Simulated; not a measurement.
C₂H₆ClGa: geometry relaxation

- system: C₂H₆ClGa
- method: RKS PBE0-D4/def2-SVP

The input holds or restrains some coordinates.

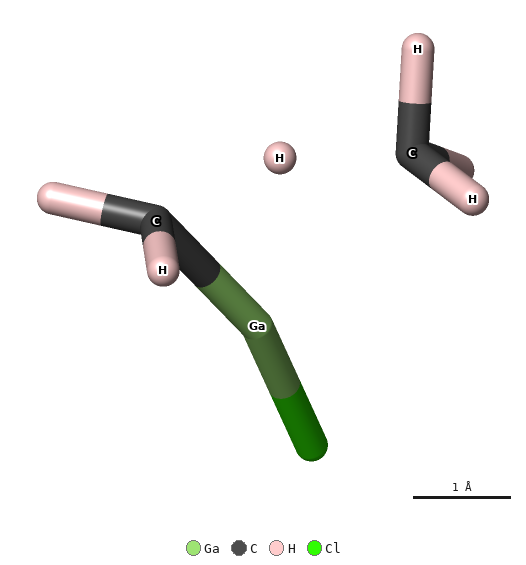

Fig. 1: The starting structure (stick view, seen at a tilt). Sticks mark near contacts. Bond lengths as drawn: Cl–Ga 2.13 Å, C–Ga 2.02 Å and C–H 1.09 to 1.10 Å.

**The input**
```yaml
crystal:
  periodic: [false, false, false]
  atoms:
    - {symbol: Ga, position_ang: [-0.710700, 0.646800, -0.962700]}
    - {symbol: C, position_ang: [0.898800, 0.463700, 0.914400]}
    - {symbol: C, position_ang: [-0.785300, -1.324800, -0.520200]}
    - {symbol: H, position_ang: [0.061200, -0.611200, 0.456000]}
    - {symbol: Cl, position_ang: [-1.196900, 2.627500, -1.578500]}
    - {symbol: H, position_ang: [1.012800, 0.015900, 1.903600]}
    - {symbol: H, position_ang: [1.866800, 0.393300, 0.409800]}
    - {symbol: H, position_ang: [0.710700, 1.525900, 1.102300]}
    - {symbol: H, position_ang: [-0.131600, -1.851000, -1.231100]}
    - {symbol: H, position_ang: [-1.725900, -1.886300, -0.493400]}
basis:
  gaussian: {orbitals: def2-SVP}
hamiltonian: {xc: pbe0, dispersion: d4}
relax: {f_tol: 0.04, max_steps: 150, escape_saddle: false, constraints: [{distance: [1, 3]}, {distance: [0, 1]}, {distance: [2, 3]}]}
```

Launch command:
```bash
dft run in.yaml --threads 4 --pin off --events-out ev --progress --plain --max-ram 9574MiB
```

**Output**
```
Functional definition: PBE0
  name "PBE0"
  cite "Adamo & Barone, J. Chem. Phys. 110, 6158 (1999) doi:10.1063/1.478522"
  cite "Perdew, Burke & Ernzerhof, Phys. Rev. Lett. 77, 3865 (1996) doi:10.1103/PhysRevLett.77.3865"
  parent pbe
  parameter a = 0.25
  parameter kappa = 0.804
  parameter beta = 0.06672455060314922
  exchange = (1 - a)*pbe_x(kappa = kappa, mu = beta*pi^2/3) + a*exact_x
  correlation = pbe_c(beta = beta)
1162 factors; integrals over basis functions are off by at most 3.3e-4 eV
mean field evaluation 1: about -67033.9121 eV, gradient 6.4e1 eV
mean field evaluation 2: about -66996.4799 eV, gradient 1.1e2 eV
mean field evaluation 4: about -67044.3571 eV, gradient 8.6e0 eV
mean field evaluation 8: about -67044.5655 eV, gradient 3.3e-1 eV
mean field evaluation 16: about -67044.5658 eV, gradient 1.9e-5 eV
mean field -67044.56584226 eV, -2463.8423502642 hartree, gradient 2.0e-5 eV, S^2 0.000000; 0 other end points of the search recorded, 0 dependent functions left out
the calculation of the forces begins
reference -67044.56587028 eV, -2463.8423512938 hartree; 33, 33 occupied and 75, 75 virtual orbitals, 1162 factors
relax step   1: F+E_penalty+E_count = -67044.73679585 eV  Δ(F+E_penalty+E_count) = +0.000e0 eV  max|allowed force component| = 1.760e0 eV/Å  Δτ_max = 0.0000 Å  (28 SCF iters, accepted)
  distance C 1 - H 3 held at 1.437746 Å   reaction = -6.3393e-1 eV/Å
  distance Ga 0 - C 1 held at 2.479419 Å   reaction = +1.3595e0 eV/Å
  distance C 2 - H 3 held at 1.476060 Å   reaction = +8.5357e-1 eV/Å
these checks for a lower state are left out or cut short: starts, cluster_reference, orbital_swaps, neighbouring_geometries, increment
1162 factors; integrals over basis functions are off by at most 5.9e-4 eV
mean field -67044.70456181 eV, -2463.8474481134 hartree, gradient 8.0e-6 eV, S^2 0.000000; 0 other end points of the search recorded, 0 dependent functions left out
[... from here on the field's lines of each further geometry are left out, up to the last ...]
relax step   2: F+E_penalty+E_count = -67044.87622677 eV  Δ(F+E_penalty+E_count) = -1.394e-1 eV  max|allowed force component| = 6.876e-1 eV/Å  Δτ_max = 0.1929 Å  (32 SCF iters, accepted)
relax step   3: F+E_penalty+E_count = -67044.94015108 eV  Δ(F+E_penalty+E_count) = -6.392e-2 eV  max|allowed force component| = 2.172e-1 eV/Å  Δτ_max = 0.0723 Å  (30 SCF iters, accepted)
relax step   4: F+E_penalty+E_count = -67044.97933464 eV  Δ(F+E_penalty+E_count) = -3.918e-2 eV  max|allowed force component| = 4.828e-1 eV/Å  Δτ_max = 0.1669 Å  (31 SCF iters, accepted)
relax step   5: F+E_penalty+E_count = -67044.98439379 eV  Δ(F+E_penalty+E_count) = -5.059e-3 eV  max|allowed force component| = 4.945e-1 eV/Å  Δτ_max = 0.1999 Å  (32 SCF iters, accepted)
relax step   6: F+E_penalty+E_count = -67045.01819105 eV  Δ(F+E_penalty+E_count) = -3.380e-2 eV  max|allowed force component| = 1.464e-1 eV/Å  Δτ_max = 0.0837 Å  (30 SCF iters, accepted)
relax step   7: F+E_penalty+E_count = -67045.02107619 eV  Δ(F+E_penalty+E_count) = -2.885e-3 eV  max|allowed force component| = 6.615e-2 eV/Å  Δτ_max = 0.0320 Å  (28 SCF iters, accepted)
relax step   8: F+E_penalty+E_count = -67045.02208105 eV  Δ(F+E_penalty+E_count) = -1.005e-3 eV  max|allowed force component| = 5.852e-2 eV/Å  Δτ_max = 0.0267 Å  (29 SCF iters, accepted)
the calculation of the forces begins
reference -67044.84622331 eV, -2463.8526540777 hartree; 33, 33 occupied and 75, 75 virtual orbitals, 1162 factors
relax step   9: F+E_penalty+E_count = -67045.02236427 eV  Δ(F+E_penalty+E_count) = -2.832e-4 eV  max|allowed force component| = 1.475e-2 eV/Å  Δτ_max = 0.0087 Å  (26 SCF iters, accepted)
  distance C 1 - H 3 held at 1.437746 Å   reaction = -3.6972e-1 eV/Å
  distance Ga 0 - C 1 held at 2.479419 Å   reaction = +8.7866e-1 eV/Å
  distance C 2 - H 3 held at 1.476060 Å   reaction = +8.1966e-2 eV/Å
```

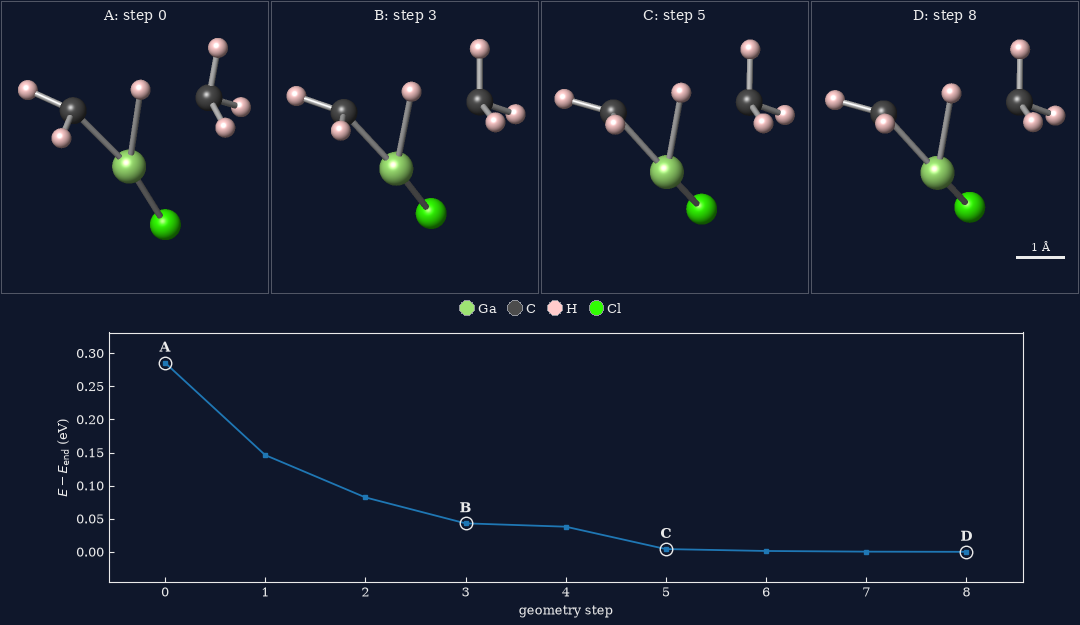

Fig. 2: Frames of the restrained relaxation (ball-and-stick view, seen at a tilt) above the curves, on which the letters mark them (the first geometry is step 0 here and step 1 in the log).

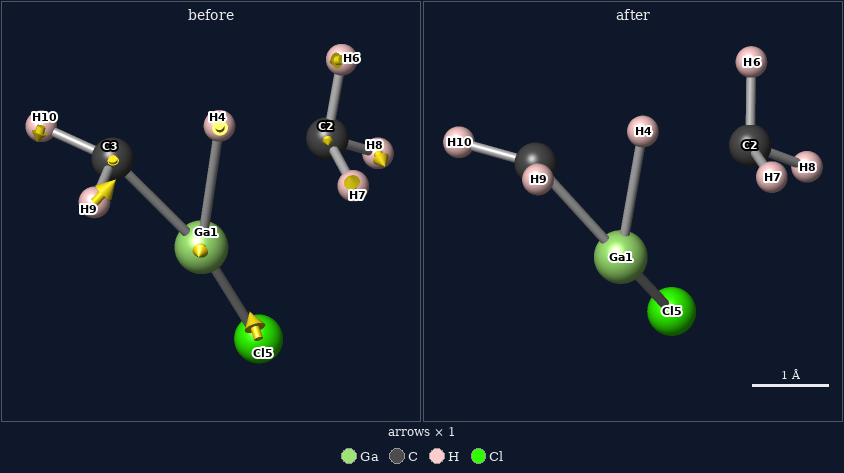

Fig. 3: Before (left) and after (right) the restrained relaxation, at one scale (ball-and-stick view, seen at a tilt). The yellow arrows give the displacements, at true length. The atom that moves furthest after the best rigid fit is H9 (0.42 Å). By element the largest moves are H 0.42 Å, Cl 0.41 Å, Ga 0.22 Å, C 0.11 Å. Distances before and after: Ga1–H4 2.047 → 1.894 Å, Ga1–C3 2.022 → 1.893 Å, Ga1–Cl5 2.130 → 2.150 Å, C2–H6 1.092 → 1.103 Å. Among the angles that change: H4–Ga1–Cl5 149.1° → 130.7°, C3–Ga1–Cl5 164.0° → 145.7°, H9–C3–H10 106.3° → 111.1°. Over 8 geometry steps the energy falls by 0.286 eV. Largest force component left free by the constraints: 1.8 eV/Å at the start, 0.015 eV/Å at the end. (Atoms are counted from 1 in the order of the input.)

```
1162 factors; integrals over basis functions are off by at most 5.2e-4 eV
mean field -67044.84619491 eV, -2463.8526530340 hartree, gradient 1.2e-5 eV, S^2 0.000000; 1 other end points of the search recorded, 0 dependent functions left out
the calculation of the forces begins
reference -67044.84622331 eV, -2463.8526540777 hartree; 33, 33 occupied and 75, 75 virtual orbitals, 1162 factors
Total energy: -67045.02239267 eV, -2463.8591281823 hartree
Atom 0 at    -0.572518     0.558096    -1.112826 Å, force     0.556366    -0.030718     0.681762 eV/Å
Atom 1 at     0.966718     0.470710     0.828987 Å, force    -0.278375     0.266049    -0.580586 eV/Å
Atom 2 at    -0.831735    -1.234562    -0.562941 Å, force     0.055741     0.032615     0.059060 eV/Å
Atom 3 at    -0.069631    -0.437071     0.417854 Å, force    -0.305156    -0.281251    -0.154624 eV/Å
Atom 4 at    -1.460850     2.507841    -1.287123 Å, force    -0.008274     0.012359     0.000445 eV/Å
Atom 5 at     0.799032     0.022813     1.822687 Å, force    -0.001472     0.003514     0.000053 eV/Å
Atom 6 at     1.968355     0.191445     0.473883 Å, force    -0.006702    -0.001056    -0.002317 eV/Å
Atom 7 at     0.912371     1.562664     0.965573 Å, force     0.002917     0.000037     0.000131 eV/Å
Atom 8 at     0.050314    -1.834343    -0.846376 Å, force    -0.000295     0.000582    -0.001408 eV/Å
Atom 9 at    -1.762156    -1.807792    -0.699517 Å, force    -0.014751    -0.002131    -0.002518 eV/Å
Dipole moment:     0.149342    -0.212426    -0.061166 e Å
```

**Trajectory as extended XYZ (Å, eV, eV/Å), 9 frames, from step=1 to step=9**
```
10
Properties=species:S:1:pos:R:3:forces:R:3 step=1 energy=-67044.73680
Ga   -0.7107    0.6468   -0.9627    0.7156  -1.8606   1.2036
C     0.8988    0.4637    0.9144   -0.0771   0.6651  -0.9894
C    -0.7853   -1.3248   -0.5202    0.3857   1.2176   0.3633
H     0.0612   -0.6112    0.4560   -0.9115  -0.5142  -0.6961
Cl   -1.1969    2.6275   -1.5785   -0.1263   0.4108  -0.0378
H     1.0128    0.0159    1.9036   -0.2680  -0.3660   0.2519
H     1.8668    0.3933    0.4098    0.3144   0.0397  -0.0756
H     0.7107    1.5259    1.1023    0.0181   0.4019   0.1414
H    -0.1316   -1.8510   -1.2311    0.3657  -0.0143  -0.1554
H    -1.7259   -1.8863   -0.4934   -0.4166   0.0200  -0.0058
10
Properties=species:S:1:pos:R:3:forces:R:3 step=2 energy=-67044.87623
Ga   -0.7418    0.5691   -0.9620    0.8666  -0.5049   0.6223
C     0.9377    0.5108    0.8610    0.0780   0.5600   0.0303
C    -0.7900   -1.3342   -0.5032   -0.0169   0.8885  -0.0539
H     0.0297   -0.5050    0.4020   -0.6094  -1.0850  -0.3324
Cl   -1.2604    2.5801   -1.5336   -0.0799  -0.0115   0.0820
H     0.8536   -0.0613    1.8267    0.0468   0.3457  -0.5668
H     1.9728    0.3811    0.4763   -0.3828  -0.0994   0.0113
H     0.8445    1.5846    1.1412   -0.1263  -0.2914  -0.0886
H    -0.0850   -1.8575   -1.1824    0.0837   0.1235   0.1592
H    -1.7612   -1.8679   -0.5257    0.1403   0.0746   0.1366
10
Properties=species:S:1:pos:R:3:forces:R:3 step=3 energy=-67044.94015
Ga   -0.7112    0.5550   -0.9924    0.8642   0.0070   0.7126
C     0.9322    0.5021    0.8634    0.0763   0.5459  -0.4306
C    -0.8024   -1.2972   -0.5188    0.1184   0.1457   0.1305
H     0.0253   -0.5254    0.4289   -0.8145  -0.7186  -0.5036
Cl   -1.2744    2.5722   -1.5051   -0.0667  -0.0834   0.0780
H     0.8709   -0.0552    1.8232    0.0102   0.1209  -0.2172
H     1.9449    0.3616    0.4411   -0.1600  -0.0263   0.0862
H     0.8261    1.5740    1.1267   -0.0826  -0.1682  -0.0611
H    -0.0455   -1.8460   -1.1229   -0.0722   0.1480   0.1885
H    -1.7658   -1.8413   -0.5439    0.1268   0.0291   0.0167
10
Properties=species:S:1:pos:R:3:forces:R:3 step=4 energy=-67044.97933
Ga   -0.6586    0.5556   -1.0392    0.7622   0.3883   0.6530
C     0.9581    0.4815    0.8391    0.0652   0.4440  -0.4622
C    -0.8145   -1.2589   -0.5407    0.3053  -0.4128   0.0773
H    -0.0011   -0.5119    0.4387   -0.6822  -0.4325  -0.5715
Cl   -1.3980    2.5627   -1.3933    0.0405  -0.2633   0.0944
H     0.7921    0.0104    1.8289    0.0554   0.1178  -0.1087
H     1.9837    0.2363    0.4960   -0.3028   0.0780   0.0739
H     0.8810    1.5768    1.0000    0.0117  -0.2227  -0.0162
H     0.0234   -1.8351   -1.0166   -0.3943   0.3080   0.2796
H    -1.7663   -1.8175   -0.6125    0.1390  -0.0048  -0.0197
10
Properties=species:S:1:pos:R:3:forces:R:3 step=5 energy=-67044.98439
Ga   -0.5558    0.5513   -1.1150    0.1748  -0.0651   0.7522
C     0.9792    0.4598    0.8300   -0.5034   0.2899  -0.5565
C    -0.8744   -1.2364   -0.5112    0.1926   0.5777  -0.3386
H    -0.0791   -0.4297    0.4350   -0.2654  -0.2589   0.0125
Cl   -1.4510    2.5055   -1.3454    0.1021  -0.0742   0.0127
H     0.8352   -0.0251    1.8095    0.0457  -0.0170   0.0091
H     1.9795    0.2241    0.4495    0.0708  -0.0382  -0.0189
H     0.8899    1.5452    1.0086    0.0014  -0.0623  -0.0508
H     0.0415   -1.7440   -0.8396    0.2014  -0.3986   0.0405
H    -1.7650   -1.8510   -0.7212   -0.0200   0.0465   0.1377
10
Properties=species:S:1:pos:R:3:forces:R:3 step=6 energy=-67045.01819
Ga   -0.5957    0.5552   -1.1021    0.5208   0.0048   0.7236
C     0.9597    0.4711    0.8269   -0.2634   0.2899  -0.5362
C    -0.8390   -1.2473   -0.5495    0.1090   0.0239  -0.0251
H    -0.0646   -0.4545    0.4254   -0.3459  -0.2450  -0.1802
Cl   -1.4172    2.5429   -1.3066    0.0312  -0.1464   0.0169
H     0.8129    0.0138    1.8211    0.0106   0.0053  -0.0357
H     1.9643    0.2164    0.4596   -0.0215  -0.0015   0.0128
H     0.8881    1.5623    0.9776   -0.0077  -0.0563  -0.0287
H     0.0554   -1.8227   -0.8649   -0.1457   0.0542   0.0384
H    -1.7639   -1.8373   -0.6873    0.1127   0.0710   0.0142
10
Properties=species:S:1:pos:R:3:forces:R:3 step=7 energy=-67045.02108
Ga   -0.5868    0.5571   -1.1021    0.5403   0.0312   0.6771
C     0.9653    0.4670    0.8293   -0.2923   0.2936  -0.5622
C    -0.8350   -1.2387   -0.5552    0.0738  -0.0060   0.0331
H    -0.0685   -0.4480    0.4276   -0.2933  -0.2800  -0.1990
Cl   -1.4430    2.5245   -1.3020    0.0192  -0.0661   0.0165
H     0.8077    0.0222    1.8262   -0.0046   0.0035  -0.0029
H     1.9695    0.1995    0.4725   -0.0127  -0.0072  -0.0126
H     0.8990    1.5591    0.9622    0.0124  -0.0037   0.0116
H     0.0525   -1.8219   -0.8647   -0.0581   0.0214   0.0385
H    -1.7608   -1.8211   -0.6937    0.0152   0.0133  -0.0003
10
Properties=species:S:1:pos:R:3:forces:R:3 step=8 energy=-67045.02208
Ga   -0.5722    0.5563   -1.1141    0.5469   0.0158   0.6877
C     0.9658    0.4701    0.8288   -0.2718   0.2514  -0.5903
C    -0.8349   -1.2328   -0.5616    0.0996  -0.0085   0.0574
H    -0.0703   -0.4392    0.4205   -0.3125  -0.2398  -0.1552
Cl   -1.4566    2.5088   -1.2903   -0.0002  -0.0038  -0.0007
H     0.8052    0.0174    1.8213   -0.0001   0.0002   0.0045
H     1.9668    0.1968    0.4672   -0.0040   0.0010   0.0070
H     0.9070    1.5613    0.9702   -0.0015  -0.0028  -0.0042
H     0.0513   -1.8303   -0.8395   -0.0223   0.0020  -0.0041
H    -1.7622   -1.8086   -0.7024   -0.0342  -0.0154  -0.0021
10
Properties=species:S:1:pos:R:3:forces:R:3 step=9 energy=-67045.02236
Ga   -0.5725    0.5581   -1.1128    0.5564  -0.0307   0.6818
C     0.9667    0.4707    0.8290   -0.2784   0.2660  -0.5806
C    -0.8317   -1.2346   -0.5629    0.0557   0.0326   0.0591
H    -0.0696   -0.4371    0.4179   -0.3052  -0.2813  -0.1546
Cl   -1.4608    2.5078   -1.2871   -0.0083   0.0124   0.0004
H     0.7990    0.0228    1.8227   -0.0015   0.0035   0.0001
H     1.9684    0.1914    0.4739   -0.0067  -0.0011  -0.0023
H     0.9124    1.5627    0.9656    0.0029   0.0000   0.0001
H     0.0503   -1.8343   -0.8464   -0.0003   0.0006  -0.0014
H    -1.7622   -1.8078   -0.6995   -0.0148  -0.0021  -0.0025
```

**Results in brief**

| quantity | value |
| --- | --- |
| outcome | converged under the restraints of the input |
| total energy | −67045.0224 eV |
| mean-field energy | −67044.8462 eV |
| dispersion energy | −0.1762 eV |
| SCF solution under orbital rotations | stable |
| largest force (length of the vector) at the end, held atoms and coordinates included | 0.881 eV/Å |
| dipole moment | 1.28 D |
| hardware | 4 threads of Arm Neoverse V2, 23 GiB of memory available, shared host |
| wall time | 17 s (CPU time 58 s) |
| peak memory | 0.26 GiB |
